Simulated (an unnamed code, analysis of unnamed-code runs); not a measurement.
# SrCl2 (Fm-3m): the host for defect calculations, part 2 of 2

Aim: the runs on the perfect crystal SrCl2 (Fm-3m) that a defect calculation needs first.

unnamed code; plane-wave PAW DFT, LDA; single point of the host's primitive cell on a dense mesh (the session's first sound run).

So far: The structure; Primitive cell on a dense mesh; Self-consistent run; Defect free supercell relaxed from its symmetric sites.

## 5. Defect free supercell relaxed from displaced atoms

This step: plane-wave PAW DFT, LDA; relaxation of the defect-free supercell from random displacements, a test of the host's stability (unnamed code).

The input, pristine.rattled/input.yaml:

```yaml
crystal:
  lattice:
    - [0.0, 10.2028766363, 10.2028766363]
    - [10.2028766363, 0.0, 10.2028766363]
    - [10.2028766363, 10.2028766363, 0.0]
  atoms:
    - { symbol: Sr, position: [0.0, 0.0, 0.0] }
    - { symbol: Cl, position: [0.25, 0.25, 0.25] }
    - { symbol: Cl, position: [0.0833333333, 0.0833333333, 0.0833333333] }
    - { symbol: Sr, position: [0.0, 0.0, 0.3333333333] }
    - { symbol: Cl, position: [0.25, 0.25, 0.5833333333] }
    - { symbol: Cl, position: [0.0833333333, 0.0833333333, 0.4166666667] }
    - { symbol: Sr, position: [0.0, 0.0, 0.6666666667] }
    - { symbol: Cl, position: [0.25, 0.25, 0.9166666667] }
    - { symbol: Cl, position: [0.0833333333, 0.0833333333, 0.75] }
    - { symbol: Sr, position: [0.0, 0.3333333333, 0.0] }
    - { symbol: Cl, position: [0.25, 0.5833333333, 0.25] }
    - { symbol: Cl, position: [0.0833333333, 0.4166666667, 0.0833333333] }
    - { symbol: Sr, position: [0.0, 0.3333333333, 0.3333333333] }
    - { symbol: Cl, position: [0.25, 0.5833333333, 0.5833333333] }
    - { symbol: Cl, position: [0.0833333333, 0.4166666667, 0.4166666667] }
    - { symbol: Sr, position: [0.0, 0.3333333333, 0.6666666667] }
    - { symbol: Cl, position: [0.25, 0.5833333333, 0.9166666667] }
    - { symbol: Cl, position: [0.0833333333, 0.4166666667, 0.75] }
    - { symbol: Sr, position: [0.0, 0.6666666667, 0.0] }
    - { symbol: Cl, position: [0.25, 0.9166666667, 0.25] }
    - { symbol: Cl, position: [0.0833333333, 0.75, 0.0833333333] }
    - { symbol: Sr, position: [0.0, 0.6666666667, 0.3333333333] }
    - { symbol: Cl, position: [0.25, 0.9166666667, 0.5833333333] }
    - { symbol: Cl, position: [0.0833333333, 0.75, 0.4166666667] }
    - { symbol: Sr, position: [0.0, 0.6666666667, 0.6666666667] }
    - { symbol: Cl, position: [0.25, 0.9166666667, 0.9166666667] }
    - { symbol: Cl, position: [0.0833333333, 0.75, 0.75] }
    - { symbol: Sr, position: [0.3333333333, 0.0, 0.0] }
    - { symbol: Cl, position: [0.5833333333, 0.25, 0.25] }
    - { symbol: Cl, position: [0.4166666667, 0.0833333333, 0.0833333333] }
    - { symbol: Sr, position: [0.3333333333, 0.0, 0.3333333333] }
    - { symbol: Cl, position: [0.5833333333, 0.25, 0.5833333333] }
    - { symbol: Cl, position: [0.4166666667, 0.0833333333, 0.4166666667] }
    - { symbol: Sr, position: [0.3333333333, 0.0, 0.6666666667] }
    - { symbol: Cl, position: [0.5833333333, 0.25, 0.9166666667] }
    - { symbol: Cl, position: [0.4166666667, 0.0833333333, 0.75] }
    - { symbol: Sr, position: [0.3333333333, 0.3333333333, 0.0] }
    - { symbol: Cl, position: [0.5833333333, 0.5833333333, 0.25] }
    - { symbol: Cl, position: [0.4166666667, 0.4166666667, 0.0833333333] }
    - { symbol: Sr, position: [0.3333333333, 0.3333333333, 0.3333333333] }
    - { symbol: Cl, position: [0.5833333333, 0.5833333333, 0.5833333333] }
    - { symbol: Cl, position: [0.4166666667, 0.4166666667, 0.4166666667] }
    - { symbol: Sr, position: [0.3333333333, 0.3333333333, 0.6666666667] }
    - { symbol: Cl, position: [0.5833333333, 0.5833333333, 0.9166666667] }
    - { symbol: Cl, position: [0.4166666667, 0.4166666667, 0.75] }
    - { symbol: Sr, position: [0.3333333333, 0.6666666667, 0.0] }
    - { symbol: Cl, position: [0.5833333333, 0.9166666667, 0.25] }
    - { symbol: Cl, position: [0.4166666667, 0.75, 0.0833333333] }
    - { symbol: Sr, position: [0.3333333333, 0.6666666667, 0.3333333333] }
    - { symbol: Cl, position: [0.5833333333, 0.9166666667, 0.5833333333] }
    - { symbol: Cl, position: [0.4166666667, 0.75, 0.4166666667] }
    - { symbol: Sr, position: [0.3333333333, 0.6666666667, 0.6666666667] }
    - { symbol: Cl, position: [0.5833333333, 0.9166666667, 0.9166666667] }
    - { symbol: Cl, position: [0.4166666667, 0.75, 0.75] }
    - { symbol: Sr, position: [0.6666666667, 0.0, 0.0] }
    - { symbol: Cl, position: [0.9166666667, 0.25, 0.25] }
    - { symbol: Cl, position: [0.75, 0.0833333333, 0.0833333333] }
    - { symbol: Sr, position: [0.6666666667, 0.0, 0.3333333333] }
    - { symbol: Cl, position: [0.9166666667, 0.25, 0.5833333333] }
    - { symbol: Cl, position: [0.75, 0.0833333333, 0.4166666667] }
    - { symbol: Sr, position: [0.6666666667, 0.0, 0.6666666667] }
    - { symbol: Cl, position: [0.9166666667, 0.25, 0.9166666667] }
    - { symbol: Cl, position: [0.75, 0.0833333333, 0.75] }
    - { symbol: Sr, position: [0.6666666667, 0.3333333333, 0.0] }
    - { symbol: Cl, position: [0.9166666667, 0.5833333333, 0.25] }
    - { symbol: Cl, position: [0.75, 0.4166666667, 0.0833333333] }
    - { symbol: Sr, position: [0.6666666667, 0.3333333333, 0.3333333333] }
    - { symbol: Cl, position: [0.9166666667, 0.5833333333, 0.5833333333] }
    - { symbol: Cl, position: [0.75, 0.4166666667, 0.4166666667] }
    - { symbol: Sr, position: [0.6666666667, 0.3333333333, 0.6666666667] }
    - { symbol: Cl, position: [0.9166666667, 0.5833333333, 0.9166666667] }
    - { symbol: Cl, position: [0.75, 0.4166666667, 0.75] }
    - { symbol: Sr, position: [0.6666666667, 0.6666666667, 0.0] }
    - { symbol: Cl, position: [0.9166666667, 0.9166666667, 0.25] }
    - { symbol: Cl, position: [0.75, 0.75, 0.0833333333] }
    - { symbol: Sr, position: [0.6666666667, 0.6666666667, 0.3333333333] }
    - { symbol: Cl, position: [0.9166666667, 0.9166666667, 0.5833333333] }
    - { symbol: Cl, position: [0.75, 0.75, 0.4166666667] }
    - { symbol: Sr, position: [0.6666666667, 0.6666666667, 0.6666666667] }
    - { symbol: Cl, position: [0.9166666667, 0.9166666667, 0.9166666667] }
    - { symbol: Cl, position: [0.75, 0.75, 0.75] }
basis:
  ecutwfc: 420
  xc_grid: 2
hamiltonian:
  xc: lda
kpoints:
  mp_grid: { grid: [1, 1, 1] }
scf:
  occupations: { method: fermi_dirac, width: 0.01 }
  max_iter: 80
output:
  forces: true
relax:
  f_tol: 0.01
  max_steps: 120
  random_displacement: { amplitude: 0.08, seed: 57 }
checkpoint:
  write: "../pristine.rattled.run"
  compress: false
  write_wavefunctions: false
  write_every: 100000
```

On the command line:

```
$ dft run input.yaml --threads 4 --pin off --max-ram 7536MiB --backend cpu --events-out ev --progress --plain --runs-dir out
```

Numbers of over 12 decimals in the logs are rounded to 6 here.

Output:

```text
[...]
Crystal: 81 atoms, lattice volume = 2124.212 Å³
Basis set: ecut = 420 eV, 41391 PW (Γ), exchange–correlation on 200×200×200 points (8 copies of the dense FFT grid, shifted against one another)
Bands: 405, of which v1, the nominal top of the filled ones, is band 324 counted from 1 (323 counted from 0)
Symmetry: 1 space group operations
k-points: 1
[...]
SCF iter   1: F=—  HF=-149581.735474 eV  |F-HF|=—  |Δ(HF+E_count)|=         —  Δρ=6.37e-3  dr2=8.44e-1  ethr=1.77e-3  ⟨swp⟩=13.0  Hψ=2535  notcnv=0  defer=5
[...]
SCF iter   7: F=-149581.479046 eV  HF=-149581.479046 eV  |F-HF|=4.95e-9  |Δ(HF+E_count)|=   1.55e-6  Δρ=2.22e-6  dr2=9.26e-8  ethr=3.86e-10  ⟨swp⟩=3.0  Hψ=1057  notcnv=0
SCF 1 converged in 7 iterations: F = -149581.479046 eV  dr2 = 9.26e-8
[...]
relax step   1: F+E_penalty+E_count = -149581.47904602 eV  Δ(F+E_penalty+E_count) = +0.000e0 eV  max|allowed force component| = 5.588e-1 eV/Å  Δτ_max = 0.0000 Å  (7 SCF iters, dr2 threshold 2.50e-6 eV, accepted)
[... the SCF cycles and remarks between the steps are left out from here to the last step ...]
relax step   2: F+E_penalty+E_count = -149582.32427009 eV  Δ(F+E_penalty+E_count) = -8.452e-1 eV  max|allowed force component| = 3.374e-1 eV/Å  Δτ_max = 0.1463 Å  (6 SCF iters, dr2 threshold 1.95e-5 eV, accepted)
relax step   3: F+E_penalty+E_count = -149582.50517473 eV  Δ(F+E_penalty+E_count) = -1.809e-1 eV  max|allowed force component| = 6.264e-3 eV/Å  Δτ_max = 0.0723 Å  (5 SCF iters, dr2 threshold 7.11e-6 eV, accepted)
iter 1 solved again at ethr=6.06e-10 eV; its pass at ethr=3.10e-3 eV (dr2=3.93e-6 eV) is discarded
[...]
SCF iter   3: F=-149582.505175 eV  HF=-149582.505175 eV  |F-HF|=1.54e-8  |Δ(HF+E_count)|=   7.64e-7  Δρ=1.11e-6  dr2=4.90e-8  ethr=1.54e-11  ⟨swp⟩=3.0  Hψ=1476  notcnv=0
SCF 4 converged in 3 iterations: F = -149582.505175 eV  dr2 = 4.90e-8
relax step   4: F+E_penalty+E_count = -149582.50517518 eV  Δ(F+E_penalty+E_count) = -4.471e-7 eV  max|allowed force component| = 6.142e-3 eV/Å  Δτ_max = 0.0000 Å  (3 SCF iters, accepted)
SCF converged after 3 iterations
Free energy (F): -149582.505175 eV
[...]
Internal energy: -149582.505175 eV  (E = F + TS)
E sigma→0 (E₀):  -149582.505175 eV
Fermi energy:    6.106576 eV
[...]
--- Forces (eV/Å), atoms counted from 1 ---
  atom   1  Sr    -0.00171261    -0.00026637    -0.00078806
  atom   2  Cl     0.00236921     0.00095668    -0.00442009
  atom   3  Cl     0.00078061     0.00122832    -0.00054032
  atom   4  Sr    -0.00614189     0.00313864     0.00168329
  atom   5  Cl    -0.00338226     0.00360049     0.00076713
  atom   6  Cl     0.00005052    -0.00018251    -0.00210359
  atom   7  Sr     0.00409047    -0.00062351     0.00365878
  atom   8  Cl    -0.00118423    -0.00221611    -0.00216550
  atom   9  Cl     0.00161481     0.00036314    -0.00051912
  atom  10  Sr    -0.00267188    -0.00148690    -0.00123568
  atom  11  Cl    -0.00001575    -0.00216529     0.00327703
  atom  12  Cl     0.00067185    -0.00423908    -0.00224989
  atom  13  Sr     0.00076664    -0.00262095    -0.00237111
  atom  14  Cl     0.00122645     0.00081845    -0.00033104
  atom  15  Cl     0.00017014     0.00240654     0.00284943
  atom  16  Sr     0.00115846    -0.00136463    -0.00113429
  atom  17  Cl     0.00260951     0.00152029     0.00239878
  atom  18  Cl    -0.00103601    -0.00100378     0.00186434
  atom  19  Sr    -0.00091126     0.00089736     0.00038668
  atom  20  Cl    -0.00196617     0.00103205     0.00156644
  atom  21  Cl     0.00179913    -0.00160625    -0.00107341
  atom  22  Sr     0.00151877     0.00061901    -0.00271177
  atom  23  Cl    -0.00153740    -0.00044083     0.00454464
  atom  24  Cl    -0.00128240     0.00245845    -0.00298009
  atom  25  Sr     0.00202795     0.00004081     0.00008013
  atom  26  Cl     0.00357877    -0.00044020     0.00022435
  atom  27  Cl    -0.00000541    -0.00239597     0.00059816
  atom  28  Sr    -0.00029002     0.00308788     0.00248529
  atom  29  Cl     0.00084251    -0.00242285     0.00150461
  atom  30  Cl     0.00245015     0.00147368     0.00249526
  atom  31  Sr    -0.00216619    -0.00300207    -0.00182629
  atom  32  Cl    -0.00047406    -0.00133196    -0.00061056
  atom  33  Cl    -0.00141757    -0.00248889     0.00263785
  atom  34  Sr     0.00371717     0.00030504    -0.00455293
  atom  35  Cl    -0.00160086    -0.00011693    -0.00083708
  atom  36  Cl    -0.00322376     0.00212092     0.00004018
  atom  37  Sr    -0.00101930    -0.00093117     0.00396838
  atom  38  Cl    -0.00028859    -0.00120697    -0.00439560
  atom  39  Cl    -0.00077786    -0.00040198    -0.00253052
  atom  40  Sr     0.00036837    -0.00291002     0.00041924
[...]
atom  70  Sr     0.00162595     0.00124335     0.00166457
  atom  71  Cl    -0.00169174    -0.00142392     0.00241992
  atom  72  Cl    -0.00077009     0.00177492     0.00217136
  atom  73  Sr    -0.00011244     0.00040972    -0.00154604
  atom  74  Cl     0.00226145     0.00329592    -0.00153731
  atom  75  Cl    -0.00071399     0.00174408    -0.00165239
  atom  76  Sr     0.00149333     0.00169523    -0.00030547
  atom  77  Cl    -0.00348450    -0.00103403    -0.00357876
  atom  78  Cl     0.00242829    -0.00089807    -0.00034912
  atom  79  Sr     0.00314712     0.00200579     0.00163061
  atom  80  Cl     0.00065332    -0.00047165    -0.00479901
  atom  81  Cl     0.00142742    -0.00333062    -0.00227340
  max |Σ_I F_I| component: 3.64e-5 eV/Å
--- Relaxed structure (4 steps of the walk, 4 accepted, 0 SCFs on fresh bases) ---
  F+E_penalty+E_count = -149582.50517518 eV   max|allowed force component| = 6.142e-3 eV/Å
  atoms:
    - { symbol: Sr, position: [0.000479, 0.000606, -0.000762] }
    - { symbol: Cl, position: [0.250828, 0.250437, 0.249243] }
    - { symbol: Cl, position: [0.083698, 0.083909, 0.082634] }
    - { symbol: Sr, position: [0.000246, 0.000625, 0.332787] }
    - { symbol: Cl, position: [0.250354, 0.250636, 0.582646] }
    - { symbol: Cl, position: [0.083934, 0.083842, 0.415981] }
    - { symbol: Sr, position: [0.000530, 0.000227, 0.666107] }
    - { symbol: Cl, position: [0.250524, 0.250477, 0.916075] }
    - { symbol: Cl, position: [0.083938, 0.083797, 0.749268] }
    - { symbol: Sr, position: [0.000467, 0.333869, -0.000497] }
    - { symbol: Cl, position: [0.250494, 0.583575, 0.249496] }
    - { symbol: Cl, position: [0.083978, 0.417003, 0.082861] }
    - { symbol: Sr, position: [0.000679, 0.333718, 0.332761] }
    - { symbol: Cl, position: [0.250504, 0.583770, 0.582445] }
    - { symbol: Cl, position: [0.083766, 0.417038, 0.416008] }
    - { symbol: Sr, position: [0.000456, 0.333728, 0.666054] }
    - { symbol: Cl, position: [0.250489, 0.583601, 0.915953] }
    - { symbol: Cl, position: [0.083765, 0.417080, 0.749515] }
    - { symbol: Sr, position: [0.000489, 0.667107, -0.000605] }
    - { symbol: Cl, position: [0.250263, 0.917231, 0.249389] }
    - { symbol: Cl, position: [0.083975, 0.750415, 0.082597] }
    - { symbol: Sr, position: [0.000621, 0.667136, 0.332523] }
    - { symbol: Cl, position: [0.250372, 0.916968, 0.582839] }
    - { symbol: Cl, position: [0.083712, 0.750662, 0.415900] }
    - { symbol: Sr, position: [0.000542, 0.667041, 0.665946] }
    - { symbol: Cl, position: [0.250560, 0.917003, 0.915904] }
    - { symbol: Cl, position: [0.083825, 0.750216, 0.749440] }
    - { symbol: Sr, position: [0.333553, 0.000434, -0.000585] }
    - { symbol: Cl, position: [0.583918, 0.250282, 0.249500] }
    - { symbol: Cl, position: [0.417120, 0.083593, 0.082727] }
    - { symbol: Sr, position: [0.333826, 0.000477, 0.332751] }
    - { symbol: Cl, position: [0.583888, 0.250346, 0.582808] }
    - { symbol: Cl, position: [0.417179, 0.083630, 0.416250] }
    - { symbol: Sr, position: [0.333929, 0.000382, 0.665935] }
    - { symbol: Cl, position: [0.583770, 0.250518, 0.916089] }
    - { symbol: Cl, position: [0.416957, 0.083924, 0.749333] }
    - { symbol: Sr, position: [0.333921, 0.333642, -0.000591] }
    - { symbol: Cl, position: [0.583959, 0.583932, 0.249271] }
    - { symbol: Cl, position: [0.417273, 0.417207, 0.082669] }
    - { symbol: Sr, position: [0.333976, 0.333685, 0.332772] }
    - { symbol: Cl, position: [0.583780, 0.583808, 0.582527] }
    - { symbol: Cl, position: [0.417482, 0.417072, 0.415909] }
    - { symbol: Sr, position: [0.333779, 0.333795, 0.666007] }
    - { symbol: Cl, position: [0.583906, 0.584025, 0.915801] }
    - { symbol: Cl, position: [0.417138, 0.417141, 0.749262] }
    - { symbol: Sr, position: [0.333828, 0.667031, -0.000818] }
    - { symbol: Cl, position: [0.583818, 0.917170, 0.249461] }
    - { symbol: Cl, position: [0.417014, 0.750314, 0.082722] }
    - { symbol: Sr, position: [0.333861, 0.667197, 0.332485] }
    - { symbol: Cl, position: [0.583893, 0.916865, 0.582870] }
    - { symbol: Cl, position: [0.417043, 0.750663, 0.415843] }
    - { symbol: Sr, position: [0.333801, 0.667008, 0.665880] }
    - { symbol: Cl, position: [0.583500, 0.917117, 0.916124] }
    - { symbol: Cl, position: [0.417122, 0.750286, 0.749269] }
    - { symbol: Sr, position: [0.667088, 0.000469, -0.000553] }
    - { symbol: Cl, position: [0.917147, 0.250439, 0.249486] }
    - { symbol: Cl, position: [0.750415, 0.083965, 0.082614] }
    - { symbol: Sr, position: [0.667264, 0.000376, 0.332718] }
    - { symbol: Cl, position: [0.917155, 0.250156, 0.582882] }
    - { symbol: Cl, position: [0.750343, 0.083711, 0.416224] }
    - { symbol: Sr, position: [0.667027, 0.000353, 0.666244] }
    - { symbol: Cl, position: [0.917053, 0.250651, 0.916040] }
    - { symbol: Cl, position: [0.750430, 0.083548, 0.749651] }
    - { symbol: Sr, position: [0.667133, 0.333985, -0.000571] }
    - { symbol: Cl, position: [0.917077, 0.583864, 0.249300] }
    - { symbol: Cl, position: [0.750335, 0.417129, 0.082918] }
    - { symbol: Sr, position: [0.667231, 0.333805, 0.332816] }
    - { symbol: Cl, position: [0.917287, 0.583638, 0.582577] }
    - { symbol: Cl, position: [0.750692, 0.417124, 0.416024] }
    - { symbol: Sr, position: [0.667152, 0.333663, 0.666062] }
    - { symbol: Cl, position: [0.917091, 0.583710, 0.916224] }
    - { symbol: Cl, position: [0.750370, 0.417094, 0.749363] }
    - { symbol: Sr, position: [0.667134, 0.667220, -0.000703] }
    - { symbol: Cl, position: [0.917178, 0.917228, 0.249139] }
    - { symbol: Cl, position: [0.750468, 0.750693, 0.082523] }
    - { symbol: Sr, position: [0.667160, 0.667205, 0.332583] }
    - { symbol: Cl, position: [0.917150, 0.917232, 0.582732] }
    - { symbol: Cl, position: [0.750652, 0.750384, 0.415935] }
    - { symbol: Sr, position: [0.667227, 0.666984, 0.665881] }
    - { symbol: Cl, position: [0.917311, 0.917150, 0.915990] }
    - { symbol: Cl, position: [0.750753, 0.750340, 0.749275] }
```

Run time: 33 s. Hardware: 4 threads of Intel Xeon Platinum 8488C (Sapphire Rapids), shared host; peak memory 2.4 GiB.

Relaxation path:

```
step  energy less that of the first step (eV)  largest force component (eV/Å)
   1                                   0.0000                          0.5588
   2                                  -0.8452                          0.3374
   3                                  -1.0261                          0.0063
   4                                  -1.0261                          0.0061
```

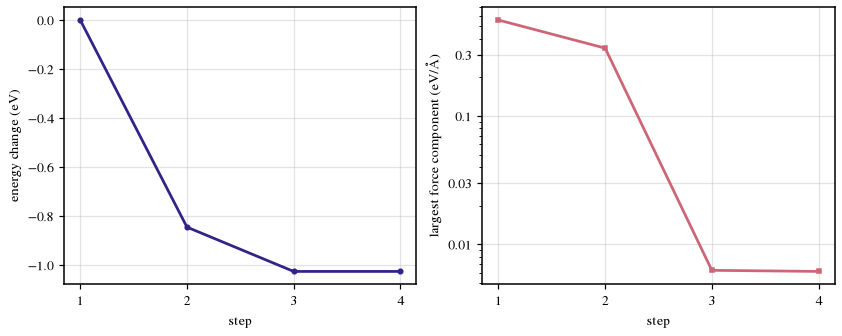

Energy and largest force along the relaxation.

The relaxation ends 13 meV an atom lower than the displaced start, with a largest force component of 0.0061 eV/Å.

## 6. Summary of results

- supercell relaxed in its symmetry less the displaced and relaxed one: 0.000 eV
- energy an atom at the zone centre alone less that on the dense mesh: 0.001 eV

Step 5: The energy fell by 1.026 eV from the randomly displaced start; the atoms end within 0.005 Å of the sites as typed, once the mean shift is taken out. The displaced cell ends within 0.01 eV of the symmetric one relaxed in its symmetry, so no lower structure shows in this supercell. All at zero temperature.

[Logs are printed without paths, hosts, clocks, repeated set-up lines and the standing remarks that a program may print on its own settings, such as how far it seeks lower states.]

[Hosts, paths, dates, database ids (printed as entryN), source tags and the programs' standing remarks are cut or masked in the printed files.]

[Runs of the host that timed out are not shown.]

[For some hosts the program warned that the k-mesh of the response run may be too coarse for force constants and the static dielectric constant; such warnings are not always shown.]
